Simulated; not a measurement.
## Charge state −1 of Sr_Mg in MgO (Fm-3m)

Aim: the structure, spin and electronic states of Sr_Mg in MgO (Fm-3m) with charge −1. The model is a cell of 54 host atoms with 1 Mg taken out and 1 Sr put in.

Method: plane-wave PAW DFT, r2SCAN; relaxation and single points of a defect supercell at fixed charge in a uniform background.

## (1) Starting point

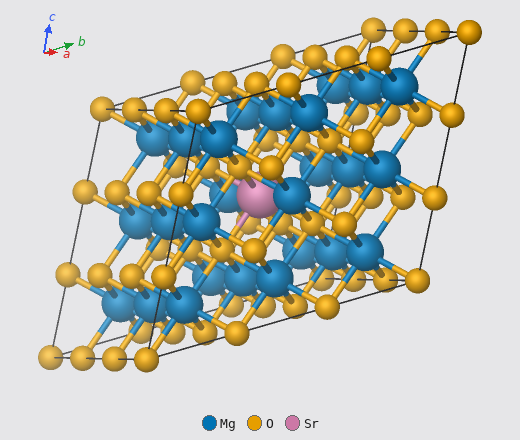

The cell as given, slightly off an axis (magnesium blue, oxygen orange, strontium pink). Bonds to atoms that aren't drawn are left out. Some periodic images of atoms are drawn too.

The cell holds 54 atoms: 26 Mg, 27 O and 1 Sr. Cell: a = 8.925 Å, b = 8.925 Å, c = 8.925 Å, α = 60.0°, β = 60.0°, γ = 60.0°. It derives from MgO (space group Fm-3m). Nearest the centre at fractional (0.667, 0.667, 0.333): Sr51 at 0.00 Å, O28 at 2.10 Å, O44 at 2.10 Å, O32 at 2.10 Å, O34 at 2.10 Å, O46 at 2.10 Å, O50 at 2.10 Å, Mg9 at 2.98 Å. The cell carries charge −1.

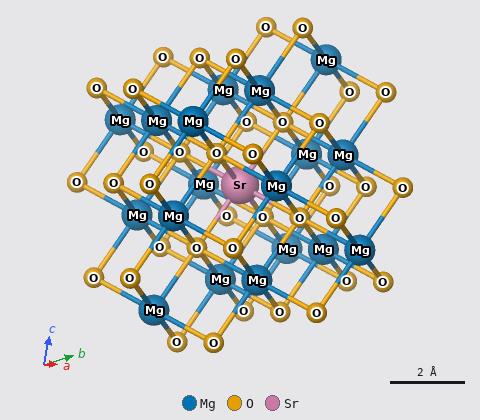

The atoms within 5 Å of the centre.

Coordinates:

```xyz
54
Lattice="0.0000 6.3112 6.3112 6.3112 0.0000 6.3112 6.3112 6.3112 0.0000" Properties=species:S:1:pos:R:3 pbc="T T T"
Mg    0.0000    0.0000    0.0000
O     2.1037    2.1037    2.1037
Mg    2.1037    2.1037    0.0000
O     4.2075    4.2075    2.1037
Mg    4.2075    4.2075    0.0000
O     6.3112    6.3112    2.1037
Mg    2.1037    0.0000    2.1037
O     4.2075    2.1037    4.2075
Mg    4.2075    2.1037    2.1037
O     6.3112    4.2075    4.2075
Mg    6.3112    4.2075    2.1037
O     8.4150    6.3112    4.2075
Mg    4.2075    0.0000    4.2075
O     6.3112    2.1037    6.3112
Mg    6.3112    2.1037    4.2075
O     8.4150    4.2075    6.3112
Mg    8.4150    4.2075    4.2075
O    10.5187    6.3112    6.3112
Mg    0.0000    2.1037    2.1037
O     2.1037    4.2075    4.2075
Mg    2.1037    4.2075    2.1037
O     4.2075    6.3112    4.2075
Mg    4.2075    6.3112    2.1037
O     6.3112    8.4150    4.2075
Mg    2.1037    2.1037    4.2075
O     4.2075    4.2075    6.3112
Mg    4.2075    4.2075    4.2075
O     6.3112    6.3112    6.3112
Mg    6.3112    6.3112    4.2075
O     8.4150    8.4150    6.3112
Mg    4.2075    2.1037    6.3112
O     6.3112    4.2075    8.4150
Mg    6.3112    4.2075    6.3112
O     8.4150    6.3112    8.4150
Mg    8.4150    6.3112    6.3112
O    10.5187    8.4150    8.4150
Mg    0.0000    4.2075    4.2075
O     2.1037    6.3112    6.3112
Mg    2.1037    6.3112    4.2075
O     4.2075    8.4150    6.3112
Mg    4.2075    8.4150    4.2075
O     6.3112   10.5187    6.3112
Mg    2.1037    4.2075    6.3112
O     4.2075    6.3112    8.4150
Mg    4.2075    6.3112    6.3112
O     6.3112    8.4150    8.4150
Mg    6.3112    8.4150    6.3112
O     8.4150   10.5187    8.4150
Mg    4.2075    4.2075    8.4150
O     6.3112    6.3112   10.5187
Sr    6.3112    6.3112    8.4150
O     8.4150    8.4150   10.5187
Mg    8.4150    8.4150    8.4150
O    10.5187   10.5187   10.5187
```

Known beforehand: the electronic dielectric constant, 3.24, and the static one, 10.37, from a response run on this crystal (DFPT, PBEsol) at that run's own cell.

The cell's shortest repeat is 8.9 Å.

The total moment is held at 1 μB.

## (2) Geometry, r2SCAN

Random displacements of about 0.05 Å break the site symmetry at the start, so that the relaxation can reach a distorted minimum if there is one. Forces are taken at one point at (¼, ¼, ¼). The cell holds 1 electron more than the neutral one, with a uniform background that keeps it neutral on the whole. The electron count is odd, so at least one spin is unpaired; this run locks the moment at 1 μB.

The input, qm1_M1.relax/input.yaml:

```yaml
crystal:
  lattice:
    - [0.0, 2.10374764, 2.10374764]
    - [2.10374764, 0.0, 2.10374764]
    - [2.10374764, 2.10374764, 0.0]
  atoms:
    - { symbol: Mg, position: [0.0, 0.0, 0.0] }
    - { symbol: O, position: [0.5, 0.5, 0.5] }
  supercell: [3, 3, 3]
  defects: [{ substitution: { at: 50, symbol: Sr } }]
total_charge: -1
basis:
  ecutwfc: 500
  xc_grid: 2
hamiltonian:
  xc: r2scan
  pseudopotentials: { kind: paw, paw: { folder: soft_1 } }
kpoints:
  mp_grid: { grid: [1, 1, 1], shift: [0.25, 0.25, 0.25] }
magnetization:
  spin_polarized: true
  initial_magnetization: 1
  spin_locking: { lock_magnetization: hard }
scf:
  occupations: { method: fixed }
  max_iter: 60
output:
  forces: true
  charged_corrections: { epsilon: 3.24, static_epsilon: 10.37 }
relax:
  f_tol: 0.02
  max_steps: 80
  random_displacement: { amplitude: 0.05, seed: 2419 }
checkpoint:
  write: "../qm1_M1.relax.run"
  compress: false
  write_wavefunctions: true
  write_every: 100000
```

Started as:

```
$ dft run input.yaml --threads 4 --pin off --max-ram 7536MiB --backend cpu --events-out ev --progress --plain --runs-dir out
```

Numbers of over 12 decimals in the logs are rounded to 6 here.

Log:

```text
[... repeated set-up lines and file paths are left out, and long positions are rounded to six places ...]
Warning: This run holds its total moment fixed (magnetization.spin_locking.lock_magnetization: hard) and mixes its density by anderson or broyden (scf.mixing.algorithm, typed or taken by auto). [...]
Engine: dft, aarch64-unknown-linux-gnu
Pseudopotentials: kind: paw
Pseudopotential: Mg, paw, valence charge 10, recommended cutoff 500 eV (meta_gga), soft_1/Mg.paw
Pseudopotential: O, paw, valence charge 6, recommended cutoff 500 eV (meta_gga), soft_1/O.paw
Pseudopotential: Sr, paw, valence charge 10, recommended cutoff 500 eV (meta_gga), soft_1/Sr.paw
Functional definition: r2SCAN
  parameter k0 = 0.174
  parameter k1 = 0.065
  parameter a1 = 4.9479
  exchange = r2scan_x(k0 = k0, k1 = k1, a1 = a1)
  correlation = r2scan_c
Crystal: 54 atoms, lattice volume = 502.776 Å³
Basis set: ecut = 500 eV, 12675 PW (Γ), exchange–correlation on 144×144×144 points (8 copies of the dense FFT grid, shifted against one another)
Bands: 271, of which v1, the nominal top of the filled ones, is band 217 counted from 1 (216 counted from 0)
Symmetry: 1 space group operations
k-points: 1
Non-local potential: Mg, projectors of the file, l = 0: 3, l = 1: 2, l = 2: 1
Non-local potential: O, projectors of the file, l = 0: 2, l = 1: 2, l = 2: 1
Non-local potential: Sr, projectors of the file, l = 0: 3, l = 1: 2, l = 2: 2
PAW form: soft (Blöchl's): semilocal exchange-correlation on the pseudo side does not see the compensation charge
PAW frozen core: Mg, regenerated for the run's functional (the file was generated under x = pbe(κ = 0.804, μ = 0.219515), c = pbe(β = 0.066725))
PAW frozen core: O, regenerated for the run's functional (the file was generated under x = pbe(κ = 0.804, μ = 0.219515), c = pbe(β = 0.066725))
PAW frozen core: Sr, regenerated for the run's functional (the file was generated under x = pbe(κ = 0.804, μ = 0.219515), c = pbe(β = 0.066725))
PAW one-centre angular grid: Mg, 302 points (default); XC on 224 Gauss nodes
PAW one-centre angular grid: O, 302 points (default); XC on 160 Gauss nodes
PAW one-centre angular grid: Sr, 302 points (default); XC on 160 Gauss nodes
Initial density: superposition of atomic densities (chi_scale 0.1, normalization cell, long waves kept (reshape's long-wave potential 0.07 eV rms))
Starting moments: Σ|m| = 1 μB on 54 of 54 sites
Initial wavefunctions: pseudopotential atomic-orbital guess
Functional: x = r2scan, c = r2scan; τ floored in thin density (d = 2e-4 eV/Å³)
SCF iter   1: F=—  HF=-69053.277794 eV  |F-HF|=—  |Δ(HF+E_count)|=         —  Δρ=3.94e-2 (↑3.58e-2 ↓3.94e-2)  dr2=2.17e1  dr2_τ=6.22e-1  dr2_m=2.04e-2  M=1.000 μB ∫|m|=1.001 μB  β_m=1.20  ethr=3.10e-3  ⟨swp⟩=6.0  Hψ=1796  notcnv=0  defer=100
preconditioner: auto → Resta (q_TF=auto, 2.661 Å⁻¹)  ε∞=3.1  [insulator: Δε(μ)=1.475 eV  Ē_g=16.872 eV  n_scr=168 (ndim 8)  ℏωp=24.4 eV  f_vac=0.000  ε∞_Penn≈3.1]
spin=Collinear: Resta preconditioning applied to the charge; magnetization (m = ρ↑ − ρ↓) channel mixes plain (no charge-response kernel on spin).
SCF iter   2: F=—  HF=-69057.994835 eV  |F-HF|=—  |Δ(HF+E_count)|=    4.72e0  Δρ=2.65e-2 (↑2.65e-2 ↓2.60e-2)  dr2=1.09e1  dr2_τ=8.04e-2  dr2_m=9.37e-4  M=1.000 μB ∫|m|=1.036 μB  β_m=1.20  ethr=3.10e-3  ⟨swp⟩=4.0  Hψ=978  notcnv=0  defer=100  κ⁻¹=1.0e0(r=1)
SCF iter   3: F=—  HF=-69060.773045 eV  |F-HF|=—  |Δ(HF+E_count)|=    2.78e0  Δρ=9.53e-3 (↑8.94e-3 ↓9.53e-3)  dr2=1.27e0  dr2_τ=2.16e-2  dr2_m=3.41e-3  M=1.000 μB ∫|m|=1.035 μB  β_m=1.20  ethr=2.53e-3  ⟨swp⟩=4.0  Hψ=1426  notcnv=0  defer=103  κ⁻¹=8.9e-2(r=2)
SCF iter   4: F=—  HF=-69061.583217 eV  |F-HF|=—  |Δ(HF+E_count)|=   8.10e-1  Δρ=4.54e-3 (↑4.41e-3 ↓4.54e-3)  dr2=2.11e-1  dr2_τ=4.51e-3  dr2_m=8.44e-4  M=1.000 μB ∫|m|=1.035 μB  β_m=1.20  ethr=2.94e-4  ⟨swp⟩=4.0  Hψ=678  notcnv=0  defer=105  κ⁻¹=1.1e-2(r=3)
SCF iter   5: F=—  HF=-69061.682598 eV  |F-HF|=—  |Δ(HF+E_count)|=   9.94e-2  Δρ=2.09e-3 (↑2.09e-3 ↓1.91e-3)  dr2=4.56e-2  dr2_τ=8.14e-4  dr2_m=6.88e-4  M=1.000 μB ∫|m|=1.029 μB  β_m=1.20  ethr=4.88e-5  ⟨swp⟩=3.0  Hψ=1030  notcnv=0  defer=105  κ⁻¹=2.3e-3(r=4)
SCF iter   6: F=—  HF=-69061.703955 eV  |F-HF|=—  |Δ(HF+E_count)|=   2.14e-2  Δρ=8.11e-4 (↑7.54e-4 ↓8.11e-4)  dr2=7.79e-3  dr2_τ=1.38e-4  dr2_m=2.43e-4  M=1.000 μB ∫|m|=1.028 μB  β_m=1.20  ethr=1.05e-5  ⟨swp⟩=2.0  Hψ=679  notcnv=0  defer=105  κ⁻¹=1.0e-3(r=5)
SCF iter   7: F=—  HF=-69061.709769 eV  |F-HF|=—  |Δ(HF+E_count)|=   5.81e-3  Δρ=2.87e-4 (↑2.76e-4 ↓2.87e-4)  dr2=6.14e-4  dr2_τ=2.08e-5  dr2_m=2.20e-6  M=1.000 μB ∫|m|=1.027 μB  β_m=1.20  ethr=1.80e-6  ⟨swp⟩=2.0  Hψ=771  notcnv=0  defer=105  κ⁻¹=4.0e-5(r=6)
SCF iter   8: F=—  HF=-69061.710372 eV  |F-HF|=—  |Δ(HF+E_count)|=   6.03e-4  Δρ=1.69e-4 (↑1.69e-4 ↓1.66e-4)  dr2=2.12e-4  dr2_τ=7.48e-6  dr2_m=2.44e-7  M=1.000 μB ∫|m|=1.027 μB  β_m=1.20  ethr=1.42e-7  ⟨swp⟩=2.0  Hψ=883  notcnv=0  defer=105  κ⁻¹=1.2e-5(r=7)
SCF iter   9: F=—  HF=-69061.710732 eV  |F-HF|=—  |Δ(HF+E_count)|=   3.60e-4  Δρ=5.50e-5 (↑5.41e-5 ↓5.50e-5)  dr2=2.68e-5  dr2_τ=4.66e-7  dr2_m=5.19e-8  M=1.000 μB ∫|m|=1.027 μB  β_m=1.20  ethr=4.90e-8  ⟨swp⟩=2.0  Hψ=883  notcnv=0  defer=105  κ⁻¹=6.7e-7(r=8)
SCF iter  10: F=-69061.710751 eV  HF=-69061.710749 eV  |F-HF|=1.95e-6  |Δ(HF+E_count)|=   1.72e-5  Δρ=2.62e-5 (↑2.61e-5 ↓2.62e-5)  dr2=6.74e-6  dr2_τ=1.29e-7  dr2_m=2.96e-8  M=1.000 μB ∫|m|=1.027 μB  ethr=2.31e-9  ⟨swp⟩=4.0  Hψ=1387  notcnv=0
SCF 1 converged in 10 iterations: F = -69061.710751 eV  dr2 = 6.74e-6
  greatest PAW one-centre occupation: 1.000 electrons in one spin orbital (limit 2), on the Mg atom at site 32 (counted from 0), in its partial waves of l = 0
relax step   1: F+E_penalty+E_count = -69061.71075080 eV  Δ(F+E_penalty+E_count) = +0.000e0 eV  max|allowed force component| = 5.242e0 eV/Å  Δτ_max = 0.0000 Å  (10 SCF iters, dr2 threshold 1.00e-5 eV, accepted)
[... the SCF cycles and remarks between the steps are left out from here to the last step ...]
relax step   2: F+E_penalty+E_count = -69064.74046572 eV  Δ(F+E_penalty+E_count) = -3.030e0 eV  max|allowed force component| = 9.739e-1 eV/Å  Δτ_max = 0.1865 Å  (8 SCF iters, dr2 threshold 1.00e-4 eV, accepted)
relax step   3: F+E_penalty+E_count = -69065.22840646 eV  Δ(F+E_penalty+E_count) = -4.879e-1 eV  max|allowed force component| = 2.864e-2 eV/Å  Δτ_max = 0.0575 Å  (7 SCF iters, dr2 threshold 5.93e-5 eV, accepted)
relax step   4: F+E_penalty+E_count = -69065.22840788 eV  Δ(F+E_penalty+E_count) = -1.417e-6 eV  max|allowed force component| = 2.883e-2 eV/Å  Δτ_max = 0.0000 Å  (5 SCF iters, accepted)
SCF iter   1: F=—  HF=-69065.228263 eV  |F-HF|=—  |Δ(HF+E_count)|=         —  Δρ=1.61e-4 (↑1.52e-4 ↓1.61e-4)  dr2=3.65e-4  dr2_τ=1.07e-3  dr2_m=6.61e-7  M=1.000 μB ∫|m|=1.025 μB  β_m=1.20  ethr=1.17e-6  ⟨swp⟩=5.0  Hψ=973  notcnv=0  defer=105
SCF iter   2: F=—  HF=-69065.228197 eV  |F-HF|=—  |Δ(HF+E_count)|=   6.65e-5  Δρ=1.12e-4 (↑1.12e-4 ↓1.12e-4)  dr2=1.93e-4  dr2_τ=3.29e-6  dr2_m=2.68e-8  M=1.000 μB ∫|m|=1.025 μB  β_m=1.20  ethr=8.43e-8  ⟨swp⟩=2.0  Hψ=806  notcnv=0  defer=105  κ⁻¹=1.0e0(r=1)
SCF iter   3: F=—  HF=-69065.228214 eV  |F-HF|=—  |Δ(HF+E_count)|=   1.78e-5  Δρ=5.36e-5 (↑5.32e-5 ↓5.36e-5)  dr2=4.22e-5  dr2_τ=8.38e-7  dr2_m=4.27e-8  M=1.000 μB ∫|m|=1.025 μB  β_m=1.20  ethr=4.46e-8  ⟨swp⟩=2.0  Hψ=574  notcnv=0  defer=100  κ⁻¹=5.2e-2(r=2)
SCF iter   4: F=—  HF=-69065.228813 eV  |F-HF|=—  |Δ(HF+E_count)|=   5.98e-4  Δρ=1.45e-5 (↑1.41e-5 ↓1.45e-5)  dr2=2.63e-6  dr2_τ=3.97e-8  dr2_m=9.71e-9  M=1.000 μB ∫|m|=1.025 μB  β_m=1.20  ethr=9.76e-9  ⟨swp⟩=2.0  Hψ=844  notcnv=0  defer=100  κ⁻¹=8.8e-4(r=3)
SCF iter   5: F=—  HF=-69065.228814 eV  |F-HF|=—  |Δ(HF+E_count)|=   9.84e-7  Δρ=8.10e-6 (↑8.10e-6 ↓7.23e-6)  dr2=7.15e-7  dr2_τ=1.16e-8  dr2_m=9.23e-9  M=1.000 μB ∫|m|=1.025 μB  β_m=1.20  ethr=6.08e-10  ⟨swp⟩=2.0  Hψ=632  notcnv=0  defer=100  κ⁻¹=2.8e-4(r=4)
SCF iter   6: F=—  HF=-69065.228814 eV  |F-HF|=—  |Δ(HF+E_count)|=   2.63e-7  Δρ=4.06e-6 (↑3.32e-6 ↓4.06e-6)  dr2=1.54e-7  dr2_τ=3.01e-9  dr2_m=3.50e-9  M=1.000 μB ∫|m|=1.025 μB  β_m=1.20  ethr=1.65e-10  ⟨swp⟩=2.0  Hψ=582  notcnv=0  defer=100  κ⁻¹=9.4e-5(r=5)
SCF iter   7: F=-69065.228814 eV  HF=-69065.228814 eV  |F-HF|=1.48e-8  |Δ(HF+E_count)|=   7.61e-8  Δρ=1.15e-6 (↑1.15e-6 ↓1.07e-6)  dr2=1.20e-8  dr2_τ=4.56e-10  dr2_m=2.42e-10  M=1.000 μB ∫|m|=1.025 μB  ethr=2.31e-11  ⟨swp⟩=4.0  Hψ=1418  notcnv=0
SCF 5 converged in 7 iterations: F = -69065.228814 eV  dr2 = 1.20e-8
relax step   5: F+E_penalty+E_count = -69065.22881415 eV  Δ(F+E_penalty+E_count) = -4.063e-4 eV  max|allowed force component| = 1.216e-2 eV/Å  Δτ_max = 0.0039 Å  (7 SCF iters, accepted)
NSCF: frozen V_eff on 1 k-points
the band table was solved once a step of the walk had ended and its energy, with any forces and stress, was formed, with the checks that follow a solve (2356 applications of the Hamiltonian). They found nothing against the state; [...]
iter 1 solved again at ethr=2.77e-12 eV; its pass at ethr=3.10e-3 eV (dr2=1.20e-8 eV) is discarded
SCF iter   1: F=—  HF=-69065.228814 eV  |F-HF|=—  |Δ(HF+E_count)|=         —  Δρ=1.15e-6 (↑1.15e-6 ↓1.07e-6)  dr2=1.20e-8  dr2_τ=4.55e-10  dr2_m=2.42e-10  M=1.000 μB ∫|m|=1.025 μB  β_m=1.20  ethr=2.77e-12  ⟨swp⟩=2.0  Hψ=1567  notcnv=0
SCF iter   2: F=-69065.228814 eV  HF=-69065.228814 eV  |F-HF|=8.13e-9  |Δ(HF+E_count)|=   7.89e-9  Δρ=8.20e-7 (↑8.06e-7 ↓8.20e-7)  dr2=7.10e-9  dr2_τ=2.06e-10  dr2_m=1.16e-11  M=1.000 μB ∫|m|=1.025 μB  ethr=2.77e-12  ⟨swp⟩=2.0  Hψ=983  notcnv=0
SCF 6 converged in 2 iterations: F = -69065.228814 eV  dr2 = 7.10e-9
NSCF: frozen V_eff on 1 k-points
the band table was solved once a step of the walk had ended and its energy, with any forces and stress, was formed, with the checks that follow a solve (1610 applications of the Hamiltonian). They found nothing against the state; [...]
SCF converged after 2 iterations
Stability not checked: this state was not tested for a lower state beside it, because the mixer in use, unlike msr1, does not test its closes by its own steps (another_mixer; see scf.mixing.algorithm and scf.lower_state_search)
Magnetization: 1.0000 μB (217.0000 up, 216.0000 down)
Absolute magnetization: 1.0255 μB (∫|ρ↑−ρ↓|, with the PAW one-centre terms)
Spin contamination: 0.0001 ħ² per cell (⟨S²⟩ above its minimum at these occupations)
Per-site moments (μB) at R_I (Å): [(0.00348637, 0.807991), (0.00964704, 0.855241), (0.00638379, 0.866171), [... 51 left out ...]
Free energy (F): -69065.228814 eV
Harris-Foulkes:  -69065.228814 eV  (|F-HF|=8.13e-9)
Internal energy: -69065.228814 eV  (E = F + TS)
E sigma→0 (E₀):  -69065.228814 eV
Fermi energy:    14.163697 (↑ 14.163697, ↓ 8.083579) eV
--- Per-component energies (eV) ---
  E_band       = -8025.033764
  E_kinetic    = 6813.361420
  E_local      = -44775.535113  (includes V_loc(G=0)·N_el)
  E_nonlocal   = 6705.941883
  E_hartree    = 14872.997086
  E_xc         = -2824.304675
  E_vxc        = -4000.719327  (∫ρ·V_xc dr)
  E_paw        = -15076.303452  (= ΣΔE_a)
  E_vpaw       = -2766.663526  (= ΣTr[D̂ρ^β])
  E_aug_tail   = 0.007263  (compensation charges beyond the density's cutoff)
  E_vtau       = 252.579798  (kinetic-family band-sum trace: ∫τ·v_τ [+ j·A + Jᵃ·Aᵃ] dr)
  E_ewald      = -34779.703369
  E_core_change = -1.689856  (= ΣΔE_core)
  E_smearing   = -0.000000  (= −TS)
  E_closure    = -0.000000  (closes the sum)
  E_deformation_potential = -18.928546  (in the stress; not in F)
  Σ components = -69065.228814   (vs F -69065.228814, Δ=0.00e0)
--- Forces (eV/Å), atoms counted from 1 ---
  atom   1  Mg    -0.00210220    -0.00158288    -0.00250504
  atom   2  O     -0.00131452    -0.00112366     0.00090827
  [... 25 atoms left out ...]
  atom  28  O     -0.00879686    -0.00784569     0.00577357
  [... 3 atoms left out ...]
  atom  32  O     -0.01024467     0.00753733    -0.00868538
  [... 1 atom left out ...]
  atom  34  O     -0.00744192     0.01114105     0.00720182
  atom  35  Mg    -0.00068103     0.00023495     0.00093133
  [... 8 atoms left out ...]
  atom  44  O      0.00713356    -0.01214648    -0.00645177
  [... 1 atom left out ...]
  atom  46  O      0.01047366    -0.00701686     0.00893777
  atom  47  Mg     0.00064329    -0.00094038     0.00123887
  [... 2 atoms left out ...]
  atom  50  O      0.00920686     0.00748468    -0.00762961
  atom  51  Sr     0.00026423    -0.00021666    -0.00017985
  [... 1 atom left out ...]
  atom  53  Mg    -0.00222395    -0.00248311     0.00089050
  [... 1 atom left out ...]
  max |Σ_I F_I| component: 1.80e-2 eV/Å
--- Charged-cell corrections in eV (Makov–Payne, q = -1.000 e, ε = 10.370) ---
  F (periodic)     = -69065.228814  (uncorrected; the corrections below are reported, never added to it)
  E_corr1          = +0.252188  (monopole, q²α_M/2εL)
  F Makov-Payne    = -69064.976626  (F + E_corr1; no measured alignment; for a localised charge, not one spread in a band: unchecked)
  no potential alignment in this run, which stands beside a crystal: run the host's input off dft write-host-input, and read the two finished runs by dft place-levels (neither reads a slab, a wire or a sheet, whose cell leaves a vacuum)
--- Band table (eV) ---
  k-point 0 ↑: bands = ["-66.9553", "-66.9535", "-66.9530", "-66.9528", [... 263 left out ...] "21.6776", "21.7515", "21.8189", "21.8190"]
  k-point 0 ↓: bands = ["-66.9502", "-66.9484", "-66.9480", "-66.9478", [... 263 left out ...] "21.7562", "21.8263", "21.8848", "21.8849"]
--- Relaxed structure (5 steps of the walk, 5 accepted, 0 SCFs on fresh bases) ---
  F+E_penalty+E_count = -69065.22881415 eV   max|allowed force component| = 1.216e-2 eV/Å
  atoms:
    - { symbol: Mg, position: [0.001661, 0.001934, -0.001629] }
    - { symbol: O, position: [0.166013, 0.166266, 0.167131] }
    [... 25 atoms left out ...]
    - { symbol: O, position: [0.485623, 0.485905, 0.514770] }
    [... 3 atoms left out ...]
    - { symbol: O, position: [0.485600, 0.847133, 0.153573] }
    [... 1 atom left out ...]
    - { symbol: O, position: [0.485228, 0.846782, 0.514361] }
    - { symbol: Mg, position: [0.327643, 0.666318, 0.672370] }
    [... 8 atoms left out ...]
    - { symbol: O, position: [0.846875, 0.485811, 0.153614] }
    [... 1 atom left out ...]
    - { symbol: O, position: [0.846496, 0.485473, 0.514393] }
    - { symbol: Mg, position: [0.666058, 0.327895, 0.672383] }
    [... 2 atoms left out ...]
    - { symbol: O, position: [0.846506, 0.846728, 0.153169] }
    - { symbol: Sr, position: [0.666069, 0.666313, 0.333969] }
    [... 1 atom left out ...]
    - { symbol: Mg, position: [0.665962, 0.666213, 0.672453] }
    [... 1 atom left out ...]
```

The job ended after 2 min (4 threads of Arm Neoverse V2, shared host; peak memory 2.4 GiB; 7.6 min of CPU time).

[end of part 1 of 2]

[Logs are printed without paths, hosts, clocks, repeated set-up lines and the standing remarks that a program may print on its own settings, such as how far it seeks lower states.]

[Hosts, paths, dates, database ids (printed as entryN), source tags and the programs' standing remarks are cut or masked in the printed files.]

[A defect's name tells the site on which it was built; relaxed atoms can leave that site.]

[For some hosts the program warned that the k-mesh of the response run may be too coarse for force constants and the static dielectric constant; such warnings are not shown here.]
